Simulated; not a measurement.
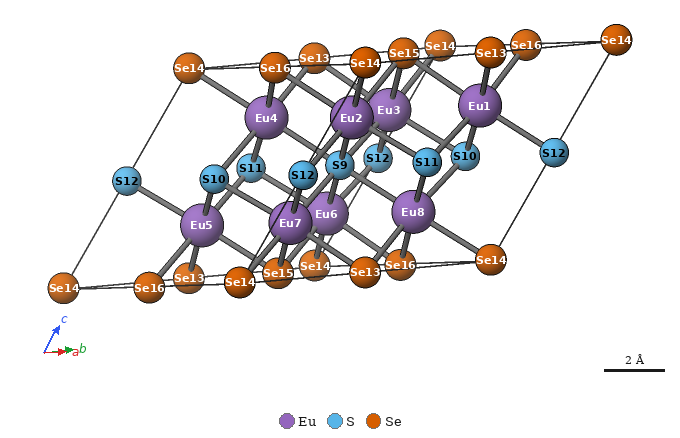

**Figure 1.** The input geometry (ball-and-stick view of the cell of the calculation, seen at an oblique angle; atoms are numbered from 1 in the order of the input). An atom can appear more than once, as a periodic image. Near neighbours in the periodic cell (some may lie outside the picture): Eu has 3 S at 2.87 to 3.09 Å and 3 Se at 2.97 to 3.21 Å; S has 6 Eu at 2.87 to 3.09 Å; Se has 6 Eu at 2.97 to 3.21 Å.

**Geometry relaxation, with input and output: Eu2SeS (part 1 of 3)**

Eu2SeS (P1, 16 atoms in the cell), computed with DFT PBE+U, scalar-relativistic, plane waves, PAW, Ueff = 6 eV on Eu f, spin-polarised.

The structure derives from a Materials Project entry. It belongs to a series of runs on one base structure; here: the perfect supercell shaken and relaxed. Figures and captions count atoms from 1; the log counts them from 0 in places.

Output
```
Eu: projections on atomic orbitals take those of the free atom [Kr 4d10] 4f7 5s2 5p6 5d0 6s2, of charge +0.00 (hamiltonian.pseudopotentials.projection_atoms); the dataset's partial waves leave at most 1.0e-3 of an orbital's norm unspanned inside its sphere
S: projections on atomic orbitals take those of the free atom [Ne] 3s2 3p4, of charge +0.00 (hamiltonian.pseudopotentials.projection_atoms); the dataset's partial waves leave at most 1.6e-7 of an orbital's norm unspanned inside its sphere
Se: projections on atomic orbitals take those of the free atom [Ar] 3d10 4s2 4p4, of charge +0.00 (hamiltonian.pseudopotentials.projection_atoms); the dataset's partial waves leave at most 2.3e-6 of an orbital's norm unspanned inside its sphere
Engine: dft, x86_64-unknown-linux-gnu
Pseudopotentials: kind: paw
Pseudopotential: Eu, paw, valence charge 17, recommended cutoff 420 eV (normal), Eu.paw
Pseudopotential: S, paw, valence charge 6, recommended cutoff 420 eV (normal), S.paw
Pseudopotential: Se, paw, valence charge 16, recommended cutoff 420 eV (normal), Se.paw
Functional definition: PBE
  parameter kappa = 0.804
  parameter beta = 0.06672455060314922
  exchange = pbe_x(kappa = kappa, mu = beta*pi^2/3)
  correlation = pbe_c(beta = beta)
Crystal: 16 atoms, lattice volume = 455.296 Å³
Basis set: ecut = 420 eV, 8873 PW (Γ), exchange–correlation on 120×120×120 points (8 copies of the dense FFT grid, shifted against one another)
Bands: 171, of which v1, the nominal top of the filled ones, is band 112 counted from 1 (111 counted from 0)
Symmetry: 1 space group operations
Space group: P1 (ITA 1), of the structure as read, at distance tolerance 7.7e-5 Å
Magnetic group: BNS 1.1 (UNI 1), of the structure as read, at distance tolerance 7.7e-5 Å
k-points: 8
Non-local potential: Eu, projectors of the file, l = 0: 3, l = 1: 2, l = 2: 2, l = 3: 3
Non-local potential: S, projectors of the file, l = 0: 2, l = 1: 2, l = 2: 2
Non-local potential: Se, projectors of the file, l = 0: 2, l = 1: 2, l = 2: 3, l = 3: 1
PAW form: soft (Blöchl's): semilocal exchange-correlation on the pseudo side does not see the compensation charge
PAW one-centre angular grid: Eu, 590 points (default); XC on 64 Gauss nodes
PAW one-centre angular grid: S, 110 points (default); XC on 64 Gauss nodes
PAW one-centre angular grid: Se, 590 points (default); XC on 64 Gauss nodes
Initial density: superposition of atomic densities (chi_scale 0.1, normalization cell)
Starting moments: Σ|m| = 60.56 μB on 8 of 16 sites
Initial wavefunctions: pseudopotential atomic-orbital guess
Functional: x = pbe(κ = 0.804, μ = 0.2195149727645171), c = pbe(β = 0.06672455060314922)
SCF iter   1: F=—  HF=-95632.881276 eV  |F-HF|=—  |Δ(HF+E_count)|=         —  Δρ=2.59e-1 (↑2.59e-1 ↓1.93e-1)  dr2=2.32e1  dr2_m=2.13e2  M=56.000 μB ∫|m|=58.437 μB  β_m=1.00  ethr=3.10e-3  ⟨swp⟩=6.1  Hψ=10212  notcnv=0  defer=21
preconditioner: auto → Resta (q_TF=auto, 2.424 Å⁻¹)  ε∞=3.9  [insulator: Δε(μ)=1.289 eV  Ē_g=13.254 eV  σ=0.020 eV  W_gap=1.00  n_scr=112 (ndim 8)  ℏωp=22.6 eV  f_vac=0.000  D(μ)=0.00/eV (n_scr^D=0)  ε∞_Penn≈3.9]
spin=Collinear: Resta preconditioning applied to the charge; magnetization (m = ρ↑ − ρ↓) channel mixes plain (no charge-response kernel on spin).
SCF iter   2: F=—  HF=-95587.023300 eV  |F-HF|=—  |Δ(HF+E_count)|=    4.59e1  Δρ=4.77e-2 (↑4.77e-2 ↓2.03e-2)  dr2=6.33e0  dr2_m=4.20e0  M=56.000 μB ∫|m|=57.469 μB  β_m=1.00  ethr=3.10e-3  ⟨swp⟩=4.5  Hψ=6689  notcnv=0  defer=386
SCF iter   3: F=—  HF=-95604.433254 eV  |F-HF|=—  |Δ(HF+E_count)|=    1.74e1  Δρ=8.98e-3 (↑8.98e-3 ↓5.40e-3)  dr2=9.31e-1  dr2_m=4.73e-2  M=56.000 μB ∫|m|=57.169 μB  β_m=1.00  ethr=2.83e-3  ⟨swp⟩=6.0  Hψ=7542  notcnv=0  defer=396
SCF iter   4: F=—  HF=-95625.050868 eV  |F-HF|=—  |Δ(HF+E_count)|=    2.06e1  Δρ=4.61e-3 (↑4.61e-3 ↓3.84e-3)  dr2=1.09e-1  dr2_m=5.02e-2  M=56.000 μB ∫|m|=57.135 μB  β_m=0.30  ethr=4.16e-4  ⟨swp⟩=4.6  Hψ=6177  notcnv=0  defer=427
SCF iter   5: F=—  HF=-95637.569211 eV  |F-HF|=—  |Δ(HF+E_count)|=    1.25e1  Δρ=5.02e-3 (↑3.10e-3 ↓5.02e-3)  dr2=2.79e-2  dr2_m=6.47e-2  M=56.000 μB ∫|m|=57.084 μB  β_m=0.30  ethr=4.85e-5  ⟨swp⟩=4.6  Hψ=5750  notcnv=0  defer=447
Mixer restart at iter 5: flushing history
spin-set hold released at iteration 5 (site moments contracting): the magnetisation degrees of freedom join the quasi-Newton model from the next iteration; the mixer history was flushed
SCF iter   6: F=—  HF=-95642.345484 eV  |F-HF|=—  |Δ(HF+E_count)|=    4.78e0  Δρ=5.18e-3 (↑3.57e-3 ↓5.18e-3)  dr2=1.49e-2  dr2_m=7.77e-2  M=56.000 μB ∫|m|=57.058 μB  β_m=0.63  ethr=1.24e-5  ⟨swp⟩=5.7  Hψ=6161  notcnv=0  defer=433
SCF iter   7: F=—  HF=-95647.729420 eV  |F-HF|=—  |Δ(HF+E_count)|=    5.38e0  Δρ=2.43e-3 (↑2.43e-3 ↓1.69e-3)  dr2=2.87e-3  dr2_m=1.76e-2  M=56.000 μB ∫|m|=57.027 μB  β_m=0.81  ethr=6.66e-6  ⟨swp⟩=6.1  Hψ=7998  notcnv=0  defer=447
SCF iter   8: F=—  HF=-95647.746239 eV  |F-HF|=—  |Δ(HF+E_count)|=   1.68e-2  Δρ=4.46e-4 (↑2.60e-4 ↓4.46e-4)  dr2=1.52e-3  dr2_m=1.17e-4  M=56.000 μB ∫|m|=57.043 μB  β_m=0.80  ethr=1.28e-6  ⟨swp⟩=3.9  Hψ=5865  notcnv=0  defer=427
SCF iter   9: F=—  HF=-95647.746485 eV  |F-HF|=—  |Δ(HF+E_count)|=   2.47e-4  Δρ=5.64e-4 (↑5.64e-4 ↓7.96e-5)  dr2=9.83e-4  dr2_m=4.02e-4  M=56.000 μB ∫|m|=57.039 μB  β_m=0.63  ethr=6.80e-7  ⟨swp⟩=3.9  Hψ=5182  notcnv=0  defer=426
SCF iter  10: F=—  HF=-95647.745902 eV  |F-HF|=—  |Δ(HF+E_count)|=   5.84e-4  Δρ=1.25e-4 (↑1.25e-4 ↓4.84e-5)  dr2=4.54e-5  dr2_m=2.65e-5  M=56.000 μB ∫|m|=57.043 μB  β_m=0.82  ethr=4.39e-7  ⟨swp⟩=3.6  Hψ=4806  notcnv=0  defer=404
SCF iter  11: F=-95647.745895 eV  HF=-95647.745897 eV  |F-HF|=2.47e-6  |Δ(HF+E_count)|=   4.50e-6  Δρ=2.59e-5 (↑2.59e-5 ↓1.11e-5)  dr2=3.84e-6  dr2_m=7.75e-7  M=56.000 μB ∫|m|=57.044 μB  ethr=1.00e-8  ⟨swp⟩=18.6  Hψ=20296  notcnv=0
SCF 1 converged in 11 iterations: F = -95647.745895 eV  dr2 = 3.84e-6
  greatest PAW one-centre occupation: 1.000 electrons in one spin orbital (limit 2), on the Eu atom at site 6 (counted from 0), in its partial waves of l = 0
relax step   1: F+E_penalty+E_count = -95647.74589469 eV  Δ(F+E_penalty+E_count) = +0.000e0 eV  max|allowed force component| = 5.108e-1 eV/Å  Δτ_max = 0.0000 Å  (11 SCF iters, dr2 threshold 2.25e-5 eV, accepted)
Initial density: handed on by an earlier stage of this run
Starting moments: Σ|m| = 60.56 μB on 8 of 16 sites; this step starts from the density that it was given
Initial wavefunctions: those handed on with the density
iter 1 solved again at ethr=9.96e-4 eV; its pass at ethr=3.10e-3 eV (dr2=2.23e0 eV) is discarded
SCF iter   1: F=—  HF=-95627.514093 eV  |F-HF|=—  |Δ(HF+E_count)|=         —  Δρ=9.88e-2 (↑9.88e-2 ↓7.43e-2)  dr2=2.25e0  dr2_m=3.12e1  M=56.000 μB ∫|m|=57.020 μB  β_m=0.30  ethr=9.96e-4  ⟨swp⟩=1.1  Hψ=11931  notcnv=0  defer=382
preconditioner: auto → Resta (q_TF=auto, 2.424 Å⁻¹)  ε∞=3.8  [insulator: Δε(μ)=0.854 eV  Ē_g=13.476 eV  σ=0.020 eV  W_gap=1.00  n_scr=112 (ndim 8)  ℏωp=22.6 eV  f_vac=0.015  D(μ)=0.00/eV (n_scr^D=0)  ε∞_Penn≈3.8]
spin=Collinear: Resta preconditioning applied to the charge; magnetization (m = ρ↑ − ρ↓) channel mixes plain (no charge-response kernel on spin).
SCF iter   2: F=—  HF=-95637.001826 eV  |F-HF|=—  |Δ(HF+E_count)|=    9.49e0  Δρ=7.03e-2 (↑7.03e-2 ↓5.48e-2)  dr2=7.33e-1  dr2_m=1.63e1  M=56.000 μB ∫|m|=57.029 μB  β_m=0.65  ethr=9.96e-4  ⟨swp⟩=3.4  Hψ=5373  notcnv=0  defer=388
SCF iter   3: F=—  HF=-95647.710411 eV  |F-HF|=—  |Δ(HF+E_count)|=    1.07e1  Δρ=4.43e-3 (↑4.43e-3 ↓3.34e-3)  dr2=7.34e-2  dr2_m=4.33e-2  M=56.000 μB ∫|m|=57.011 μB  β_m=0.65  ethr=3.27e-4  ⟨swp⟩=5.9  Hψ=8496  notcnv=0  defer=388
SCF iter   4: F=—  HF=-95647.696773 eV  |F-HF|=—  |Δ(HF+E_count)|=   1.36e-2  Δρ=1.75e-3 (↑1.75e-3 ↓1.17e-3)  dr2=1.57e-2  dr2_m=4.77e-3  M=56.000 μB ∫|m|=57.045 μB  β_m=0.57  ethr=3.28e-5  ⟨swp⟩=6.7  Hψ=6353  notcnv=0  defer=401
SCF iter   5: F=—  HF=-95647.689663 eV  |F-HF|=—  |Δ(HF+E_count)|=   7.11e-3  Δρ=4.69e-4 (↑4.28e-4 ↓4.69e-4)  dr2=1.63e-3  dr2_m=4.39e-4  M=56.000 μB ∫|m|=57.040 μB  β_m=0.79  ethr=7.02e-6  ⟨swp⟩=4.1  Hψ=5086  notcnv=0  defer=407
SCF iter   6: F=—  HF=-95647.689649 eV  |F-HF|=—  |Δ(HF+E_count)|=   1.41e-5  Δρ=1.18e-4 (↑1.18e-4 ↓1.03e-4)  dr2=1.83e-4  dr2_m=1.82e-5  M=56.000 μB ∫|m|=57.041 μB  β_m=0.78  ethr=7.29e-7  ⟨swp⟩=3.2  Hψ=4596  notcnv=0  defer=390
SCF iter   7: F=—  HF=-95647.689692 eV  |F-HF|=—  |Δ(HF+E_count)|=   4.24e-5  Δρ=6.74e-5 (↑6.74e-5 ↓2.89e-5)  dr2=4.43e-5  dr2_m=3.68e-6  M=56.000 μB ∫|m|=57.041 μB  β_m=0.71  ethr=8.16e-8  ⟨swp⟩=2.7  Hψ=4619  notcnv=0  defer=386
SCF iter   8: F=-95647.689700 eV  HF=-95647.689699 eV  |F-HF|=8.95e-7  |Δ(HF+E_count)|=   7.13e-6  Δρ=1.43e-5 (↑1.43e-5 ↓8.82e-6)  dr2=3.59e-6  dr2_m=1.48e-7  M=56.000 μB ∫|m|=57.042 μB  ethr=7.28e-9  ⟨swp⟩=16.1  Hψ=17911  notcnv=0
SCF 2 converged in 8 iterations: F = -95647.689700 eV  dr2 = 3.59e-6
  greatest PAW one-centre occupation: 1.000 electrons in one spin orbital (limit 2), on the Eu atom at site 2 (counted from 0), in its partial waves of l = 0
relax step   2: F+E_penalty+E_count = -95647.68969978 eV  Δ(F+E_penalty+E_count) = +5.619e-2 eV  max|allowed force component| = 7.386e-1 eV/Å  Δτ_max = 0.1947 Å  (8 SCF iters, dr2 threshold 1.63e-5 eV, rejected (line search))
iter 1 solved again at ethr=3.44e-4 eV; its pass at ethr=3.10e-3 eV (dr2=7.71e-1 eV) is discarded
SCF iter   1: F=—  HF=-95640.616979 eV  |F-HF|=—  |Δ(HF+E_count)|=         —  Δρ=6.10e-2 (↑6.10e-2 ↓4.62e-2)  dr2=7.64e-1  dr2_m=1.19e1  M=56.000 μB ∫|m|=57.034 μB  β_m=0.30  ethr=3.44e-4  ⟨swp⟩=1.8  Hψ=12430  notcnv=0  defer=392
preconditioner: auto → Resta (q_TF=auto, 2.424 Å⁻¹)  ε∞=3.8  [insulator: Δε(μ)=0.836 eV  Ē_g=13.499 eV  σ=0.020 eV  W_gap=1.00  n_scr=112 (ndim 8)  ℏωp=22.6 eV  f_vac=0.010  D(μ)=0.00/eV (n_scr^D=0)  ε∞_Penn≈3.8]
spin=Collinear: Resta preconditioning applied to the charge; magnetization (m = ρ↑ − ρ↓) channel mixes plain (no charge-response kernel on spin).
SCF iter   2: F=—  HF=-95644.088771 eV  |F-HF|=—  |Δ(HF+E_count)|=    3.47e0  Δρ=4.33e-2 (↑4.33e-2 ↓3.40e-2)  dr2=2.47e-1  dr2_m=6.22e0  M=56.000 μB ∫|m|=57.035 μB  β_m=0.65  ethr=3.41e-4  ⟨swp⟩=3.8  Hψ=4763  notcnv=0  defer=397
SCF iter   3: F=—  HF=-95647.943566 eV  |F-HF|=—  |Δ(HF+E_count)|=    3.85e0  Δρ=1.79e-3 (↑1.79e-3 ↓1.75e-3)  dr2=1.18e-2  dr2_m=9.89e-3  M=56.000 μB ∫|m|=57.026 μB  β_m=0.69  ethr=1.10e-4  ⟨swp⟩=4.6  Hψ=6941  notcnv=0  defer=396
SCF iter   4: F=—  HF=-95647.946615 eV  |F-HF|=—  |Δ(HF+E_count)|=   3.05e-3  Δρ=1.06e-3 (↑1.06e-3 ↓3.85e-4)  dr2=5.19e-3  dr2_m=1.25e-3  M=56.000 μB ∫|m|=57.039 μB  β_m=0.57  ethr=5.26e-6  ⟨swp⟩=5.1  Hψ=5394  notcnv=0  defer=401
SCF iter   5: F=—  HF=-95647.943539 eV  |F-HF|=—  |Δ(HF+E_count)|=   3.08e-3  Δρ=2.00e-4 (↑2.00e-4 ↓1.92e-4)  dr2=3.33e-4  dr2_m=7.98e-5  M=56.000 μB ∫|m|=57.034 μB  β_m=0.75  ethr=2.32e-6  ⟨swp⟩=3.9  Hψ=5173  notcnv=0  defer=396
SCF iter   6: F=—  HF=-95647.943733 eV  |F-HF|=—  |Δ(HF+E_count)|=   1.94e-4  Δρ=4.89e-5 (↑4.89e-5 ↓3.66e-5)  dr2=4.57e-5  dr2_m=1.73e-6  M=56.000 μB ∫|m|=57.035 μB  β_m=0.88  ethr=1.49e-7  ⟨swp⟩=2.2  Hψ=3425  notcnv=0  defer=392
SCF iter   7: F=—  HF=-95647.944180 eV  |F-HF|=—  |Δ(HF+E_count)|=   4.47e-4  Δρ=3.51e-5 (↑3.51e-5 ↓1.25e-5)  dr2=1.04e-5  dr2_m=1.03e-6  M=56.000 μB ∫|m|=57.035 μB  β_m=0.82  ethr=2.04e-8  ⟨swp⟩=2.1  Hψ=4141  notcnv=0  defer=392
SCF iter   8: F=—  HF=-95647.944181 eV  |F-HF|=—  |Δ(HF+E_count)|=   1.21e-6  Δρ=2.05e-5 (↑2.05e-5 ↓6.06e-6)  dr2=2.84e-6  dr2_m=3.70e-7  M=56.000 μB ∫|m|=57.035 μB  β_m=0.71  ethr=4.63e-9  ⟨swp⟩=2.1  Hψ=4275  notcnv=0  defer=392
SCF iter   9: F=—  HF=-95647.944181 eV  |F-HF|=—  |Δ(HF+E_count)|=   1.55e-7  Δρ=6.08e-6 (↑6.08e-6 ↓2.51e-6)  dr2=3.45e-7  dr2_m=3.00e-8  M=56.000 μB ∫|m|=57.035 μB  β_m=0.82  ethr=1.27e-9  ⟨swp⟩=2.0  Hψ=3716  notcnv=0  defer=392
SCF iter  10: F=-95647.944181 eV  HF=-95647.944181 eV  |F-HF|=5.11e-9  |Δ(HF+E_count)|=   7.90e-8  Δρ=1.45e-6 (↑1.45e-6 ↓7.29e-7)  dr2=2.22e-8  dr2_m=1.65e-9  M=56.000 μB ∫|m|=57.035 μB  ethr=4.46e-11  ⟨swp⟩=16.1  Hψ=15017  notcnv=0
SCF 3 converged in 10 iterations: F = -95647.944181 eV  dr2 = 2.22e-8
relax step   3: F+E_penalty+E_count = -95647.94418139 eV  Δ(F+E_penalty+E_count) = -1.983e-1 eV  max|allowed force component| = 3.313e-2 eV/Å  Δτ_max = 0.0973 Å  (10 SCF iters, accepted)
SCF iter   1: F=—  HF=-95647.914054 eV  |F-HF|=—  |Δ(HF+E_count)|=         —  Δρ=4.20e-3 (↑4.20e-3 ↓3.20e-3)  dr2=4.21e-3  dr2_m=5.70e-2  M=56.000 μB ∫|m|=57.035 μB  β_m=0.30  ethr=2.33e-5  ⟨swp⟩=3.8  Hψ=6302  notcnv=0  defer=389
preconditioner: auto → Resta (q_TF=auto, 2.424 Å⁻¹)  ε∞=3.8  [insulator: Δε(μ)=0.805 eV  Ē_g=13.509 eV  σ=0.020 eV  W_gap=1.00  n_scr=112 (ndim 8)  ℏωp=22.6 eV  f_vac=0.008  D(μ)=0.00/eV (n_scr^D=0)  ε∞_Penn≈3.8]
spin=Collinear: Resta preconditioning applied to the charge; magnetization (m = ρ↑ − ρ↓) channel mixes plain (no charge-response kernel on spin).
SCF iter   2: F=—  HF=-95647.928418 eV  |F-HF|=—  |Δ(HF+E_count)|=   1.44e-2  Δρ=2.98e-3 (↑2.98e-3 ↓2.34e-3)  dr2=1.46e-3  dr2_m=2.95e-2  M=56.000 μB ∫|m|=57.035 μB  β_m=0.65  ethr=1.88e-6  ⟨swp⟩=2.2  Hψ=4690  notcnv=0  defer=387
SCF iter   3: F=—  HF=-95647.944937 eV  |F-HF|=—  |Δ(HF+E_count)|=   1.65e-2  Δρ=1.27e-4 (↑8.45e-5 ↓1.27e-4)  dr2=1.86e-5  dr2_m=4.32e-5  M=56.000 μB ∫|m|=57.035 μB  β_m=0.72  ethr=6.53e-7  ⟨swp⟩=2.5  Hψ=4499  notcnv=0  defer=387
SCF iter   4: F=—  HF=-95647.945388 eV  |F-HF|=—  |Δ(HF+E_count)|=   4.51e-4  Δρ=3.27e-5 (↑3.27e-5 ↓1.46e-5)  dr2=5.26e-6  dr2_m=1.28e-6  M=56.000 μB ∫|m|=57.035 μB  β_m=0.69  ethr=8.32e-9  ⟨swp⟩=2.8  Hψ=4392  notcnv=0  defer=387
SCF iter   5: F=—  HF=-95647.945387 eV  |F-HF|=—  |Δ(HF+E_count)|=   1.22e-6  Δρ=1.59e-5 (↑1.59e-5 ↓7.04e-6)  dr2=1.37e-6  dr2_m=2.92e-7  M=56.000 μB ∫|m|=57.035 μB  β_m=0.64  ethr=2.35e-9  ⟨swp⟩=2.0  Hψ=3664  notcnv=0  defer=387
SCF iter   6: F=—  HF=-95647.945386 eV  |F-HF|=—  |Δ(HF+E_count)|=   1.36e-7  Δρ=6.57e-6 (↑6.57e-6 ↓3.51e-6)  dr2=2.92e-7  dr2_m=4.78e-8  M=56.000 μB ∫|m|=57.035 μB  β_m=0.82  ethr=6.12e-10  ⟨swp⟩=2.1  Hψ=3543  notcnv=0  defer=387
SCF iter   7: F=-95647.945386 eV  HF=-95647.945386 eV  |F-HF|=3.75e-9  |Δ(HF+E_count)|=   4.34e-8  Δρ=1.64e-6 (↑1.64e-6 ↓1.00e-6)  dr2=2.84e-8  dr2_m=2.51e-9  M=56.000 μB ∫|m|=57.035 μB  ethr=4.46e-11  ⟨swp⟩=12.8  Hψ=12862  notcnv=0
SCF 4 converged in 7 iterations: F = -95647.945386 eV  dr2 = 2.84e-8
relax step   4: F+E_penalty+E_count = -95647.94538642 eV  Δ(F+E_penalty+E_count) = -1.205e-3 eV  max|allowed force component| = 1.001e-3 eV/Å  Δτ_max = 0.0102 Å  (7 SCF iters, accepted)
```

Timing: the PBE+U relaxation behind this (16 atoms in its input) took 48 s of wall time on 8 threads of Intel Xeon Platinum 8488C (Sapphire Rapids), with a peak memory of 3.4 GiB. Launch command: `dft run input.yaml --threads 8 --pin off --max-ram 14336MiB --backend cpu --events-out ev --progress --plain --runs-dir out`. The host was shared, and the program was a development build.
